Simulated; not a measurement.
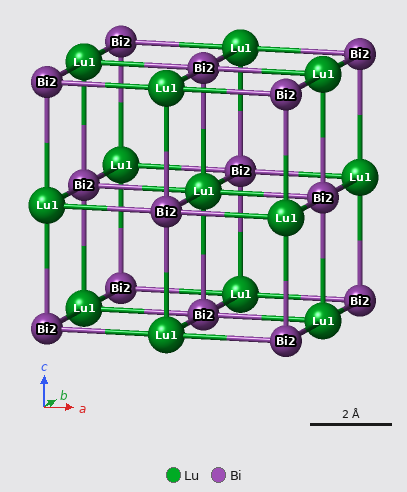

*The structure (ball-and-stick view of the cell 4 times as large as that of the calculation, set on its symmetry axes, seen slightly off an axis; atoms are numbered from 1 in the order of the input). An atom can appear more than once, as a periodic image.*

Near neighbours in the periodic cell (some may lie outside the picture): Lu has 6 Bi at 3.10 Å; Bi has 6 Lu at 3.10 Å.

# Single-point calculation, with input and output: LuBi

- system: LuBi (Fm-3m, 2 atoms in the cell)
- method: DFT, PBEsol, PAW with the program's default frozen-core files, scalar-relativistic, no spin polarisation

The structure derives from a Materials Project entry. It belongs to a series of runs on one base structure; here: holes in Lu by PAW files. Figures and captions count atoms from 1; the log counts them from 0 in places.

**The input**
```yaml
crystal:
  lattice:
    - [0.0, 3.1019669897, 3.1019669897]
    - [3.1019669897, 0.0, 3.1019669897]
    - [3.1019669897, 3.1019669897, 0.0]
  atoms:
    - { symbol: Lu, position: [0.5, 0.5, 0.5] }
    - { symbol: Bi, position: [0.0, 0.0, 0.0] }
kpoints:
  mp_grid: { grid: [7, 7, 7] }
scf:
  occupations: { method: fermi_dirac, width: 0.0816 }
hamiltonian:
  xc: pbesol
  pseudopotentials: { kind: paw }
output:
  forces: true
  stress: true
  eigenvalues: true
  core_levels:
    shells: { Lu: ["4d"] }
    counted_from: fermi_level
    add_spin: false
```

Launch command:
```bash
dft run input.yaml --threads 1 --pin off --max-ram 2560MiB --backend cpu --events-out ev --progress --plain --runs-dir out
```

**Log**
```
Engine: dft, x86_64-unknown-linux-gnu
Pseudopotentials: kind: paw
Pseudopotential: Lu, paw, valence charge 25, recommended cutoff 420 eV (normal), Lu.paw
Pseudopotential: Bi, paw, valence charge 15, recommended cutoff 420 eV (normal), Bi.paw
Functional definition: PBEsol
  exchange = pbesol_x
  correlation = pbesol_c
Crystal: 2 atoms, lattice volume = 59.695 Å³
Basis set: ecut = 420 eV, 1211 PW (Γ), exchange–correlation on 60×60×60 points (8 copies of the dense FFT grid, shifted against one another)
Bands: 24, of which v1, the nominal top of the filled ones, is band 20 counted from 1 (19 counted from 0)
Symmetry: 48 space group operations
Space group: Fm-3m (ITA 225), of the structure as read, at distance tolerance 3.9e-5 Å
k-points: 20 of 343
Non-local potential: Lu, projectors of the file, l = 0: 3, l = 1: 2, l = 2: 2, l = 3: 3
Non-local potential: Bi, projectors of the file, l = 0: 2, l = 1: 2, l = 2: 2, l = 3: 2
PAW form: soft (Blöchl's): semilocal exchange-correlation on the pseudo side does not see the compensation charge
PAW frozen core: Lu, regenerated for the run's functional, and the local potential with it (the file was generated under x = pbe(κ = 0.804, μ = 0.2195149727645171), c = pbe(β = 0.06672455060314922))
PAW frozen core: Bi, regenerated for the run's functional, and the local potential with it (the file was generated under x = pbe(κ = 0.804, μ = 0.2195149727645171), c = pbe(β = 0.06672455060314922))
PAW one-centre angular grid: Lu, 590 points (default); XC on 64 Gauss nodes
PAW one-centre angular grid: Bi, 590 points (default); XC on 64 Gauss nodes
Initial density: superposition of atomic densities (neutral atoms: chi_scale 0, normalization atom), corrected by the library's trained network
Initial wavefunctions: pseudopotential atomic-orbital guess
Functional: x = pbesol(κ = 0.804, μ = 0.12345679012345678), c = pbesol(β = 0.046)
SCF iter   1: F=—  HF=-26854.991166 eV  |F-HF|=—  |Δ(HF+E_count)|=         —  Δρ=1.99e-3  dr2=2.85e-3  ethr=1.77e-3  ⟨swp⟩=5.3  Hψ=2286  notcnv=0
preconditioner: auto → Kerker (q_TF=auto, 2.552 Å⁻¹)  [metal: Δε(μ)=0.171 eV  Ē_g=15.658 eV  σ=0.082 eV  W_gap=0.48  n_scr=14 (ndim 8)  ℏωp=29.6 eV  f_vac=0.000  D(μ)=0.42/eV (n_scr^D=0)]
SCF iter   2: F=—  HF=-26854.987950 eV  |F-HF|=—  |Δ(HF+E_count)|=   3.22e-3  Δρ=1.14e-3  dr2=1.13e-3  ethr=7.13e-6  ⟨swp⟩=3.1  Hψ=1240  notcnv=0
SCF iter   3: F=—  HF=-26854.987845 eV  |F-HF|=—  |Δ(HF+E_count)|=   1.05e-4  Δρ=3.83e-4  dr2=1.41e-4  ethr=2.83e-6  ⟨swp⟩=2.0  Hψ=760  notcnv=0
SCF iter   4: F=—  HF=-26854.987806 eV  |F-HF|=—  |Δ(HF+E_count)|=   3.91e-5  Δρ=3.23e-4  dr2=5.01e-5  ethr=3.53e-7  ⟨swp⟩=3.1  Hψ=1060  notcnv=0
SCF iter   5: F=—  HF=-26854.987771 eV  |F-HF|=—  |Δ(HF+E_count)|=   3.50e-5  Δρ=9.32e-5  dr2=6.66e-6  ethr=1.25e-7  ⟨swp⟩=2.0  Hψ=872  notcnv=0
SCF iter   6: F=—  HF=-26854.987770 eV  |F-HF|=—  |Δ(HF+E_count)|=   6.56e-7  Δρ=3.22e-5  dr2=6.05e-7  ethr=1.66e-8  ⟨swp⟩=2.1  Hψ=754  notcnv=0
SCF iter   7: F=—  HF=-26854.987770 eV  |F-HF|=—  |Δ(HF+E_count)|=   3.26e-7  Δρ=9.16e-6  dr2=6.05e-8  ethr=2.50e-10  ⟨swp⟩=7.3  Hψ=3472  notcnv=0
SCF iter   8: F=-26854.987770 eV  HF=-26854.987770 eV  |F-HF|=9.46e-10  |Δ(HF+E_count)|=   5.75e-8  Δρ=2.56e-6  dr2=3.00e-9  ethr=1.51e-10  ⟨swp⟩=5.8  Hψ=2109  notcnv=0
SCF 1 converged in 8 iterations: F = -26854.987770 eV  dr2 = 3.00e-9
  greatest PAW one-centre occupation: 0.998 electrons in one spin orbital (limit 2), on the Lu atom at site 0 (counted from 0), in its partial waves of l = 0
```

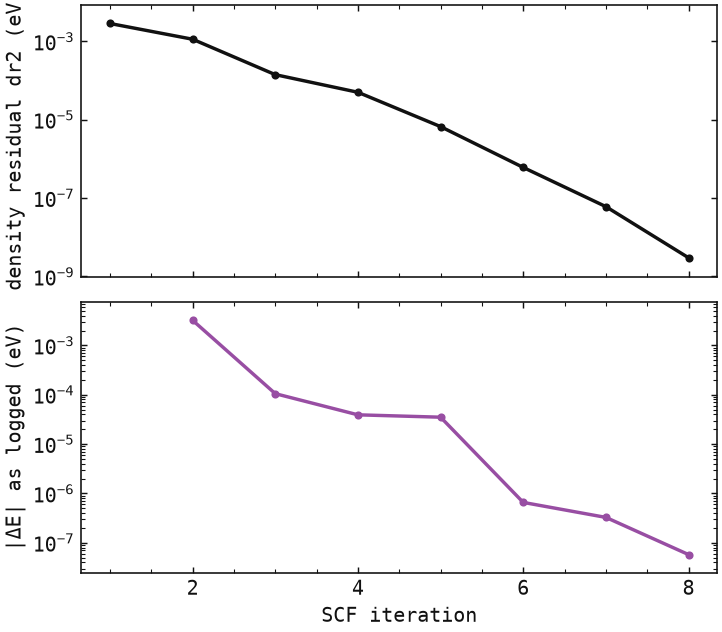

*Convergence of the self-consistent field: density residual dr2 and size of the energy change against the SCF iteration.*

The residual falls at every step.

```
── core hole 1/1: 4d of Lu 0 ──
── 4d of Lu 0: 192.304 eV over the cell without the hole, in 10 iterations ──
SCF converged after 8 iterations
Free energy (F): -26854.987770 eV
Harris-Foulkes:  -26854.987770 eV  (|F-HF|=9.46e-10)
Internal energy: -26854.978703 eV  (E = F + TS)
E sigma→0 (E₀):  -26854.983237 eV
Entropy (-TS):   -0.009067 eV (-4.533 meV/atom)
Fermi energy:    12.548689 eV
--- Per-component energies (eV) ---
  E_band       = -109.672995
  E_kinetic    = 722.564241
  E_local      = -8600.052448  (includes V_loc(G=0)·N_el)
  E_nonlocal   = 1141.500302
  E_hartree    = 3482.489224
  E_xc         = -366.102699
  E_vxc        = -401.107202  (∫ρ·V_xc dr)
  E_paw        = -17765.440411  (= ΣΔE_a)
  E_vpaw       = 62.446124  (= ΣTr[D̂ρ^β])
  E_aug_tail   = -0.000425  (compensation charges beyond the density's cutoff)
  E_ewald      = -5471.218408
  E_core_change = 1.281920  (= ΣΔE_core)
  E_smearing   = -0.009067  (= −TS)
  E_closure    = -0.000000  (closes the sum)
  Σ components = -26854.987770   (vs F -26854.987770, Δ=0.00e0)
--- Forces (eV/Å), atoms counted from 1 ---
  atom   1  Lu     0.00000000    -0.00000000    -0.00000000
  atom   2  Bi    -0.00000000     0.00000000    -0.00000000
  max |Σ_I F_I| component: 1.56e-28 eV/Å
--- Stress (GPa, compression-positive) ---
       -1.943284       0.000000      -0.000000
       -0.000000      -1.943284       0.000000
       -0.000000       0.000000      -1.943284
  P = ⅓ Tr σ = -1.9433 GPa (-19.433 kbar)
--- Band table (eV; the first three rows and the last of 20) ---
  k-point 0: bands = ["-44.2831", "-14.9365", "-14.9365", "-14.9365", "-9.5027", "-9.5027", "-9.4431", "-9.4431", "-9.4431", "0.9328", "6.9534", "6.9534", "6.9534", "6.9592", "6.9850", "6.9850", "6.9850", "13.4783", "13.4783", "13.4783", "13.7384", "13.7384", "13.7384", "14.5204"]
  k-point 1: bands = ["-44.2830", "-14.9461", "-14.9401", "-14.9401", "-9.4959", "-9.4959", "-9.4415", "-9.4407", "-9.4407", "1.1238", "6.9524", "6.9586", "6.9586", "6.9612", "6.9825", "6.9825", "6.9852", "11.3000", "12.3845", "12.3845", "13.9228", "14.0640", "14.0640", "15.8262"]
  k-point 2: bands = ["-44.2826", "-14.9676", "-14.9480", "-14.9480", "-9.4809", "-9.4809", "-9.4380", "-9.4352", "-9.4352", "1.6187", "6.9550", "6.9661", "6.9709", "6.9709", "6.9775", "6.9775", "6.9855", "9.2117", "11.3760", "11.3760", "14.1275", "14.6376", "14.6376", "17.5921"]
  k-point 19: bands = ["-44.2821", "-14.9679", "-14.9661", "-14.9589", "-9.4986", "-9.4741", "-9.4376", "-9.4314", "-9.4219", "2.2153", "6.9624", "6.9702", "6.9706", "6.9737", "6.9769", "6.9787", "6.9909", "9.3103", "9.6914", "10.5548", "14.1436", "15.2571", "15.3607", "16.1647"]
--- Core levels from the Fermi level (as output.core_levels.counted_from types it; a hole's nearest image at 4.4 Å) ---
  the holes have no spin, as output.core_levels.add_spin types it
  atom         alike  shell      binding/eV   shift/eV difference/eV images/eV   SCF
  Lu 0             1     4d         192.304     +0.000       192.304         –    10
  the dataset of Lu with a 4d hole: scattering error 0.003 eV; free atom: scalar-relativistic, large and small components
  the two lines of Lu's 4d: 4d3/2 +5.923 eV and 4d5/2 -3.948 eV off its levels, 2 : 3 in strength
```

**Results in brief**

```csv
quantity,value
outcome,converged
space group (tolerance 0.01 Å),Fm-3m (225)
electrons treated,40
free energy,−26854.9878 eV
Fermi energy,12.549 eV
pressure,−1.94 GPa
largest force (length of the vector),under 0.001 eV/Å
hardware,"1 thread of AMD EPYC (Zen 3), 32 GiB of memory available, shared host"
wall time,6.7 s
peak memory,0.45 GiB
```

**Notes**

Spin–orbit coupling is left out, which matters for Bi.
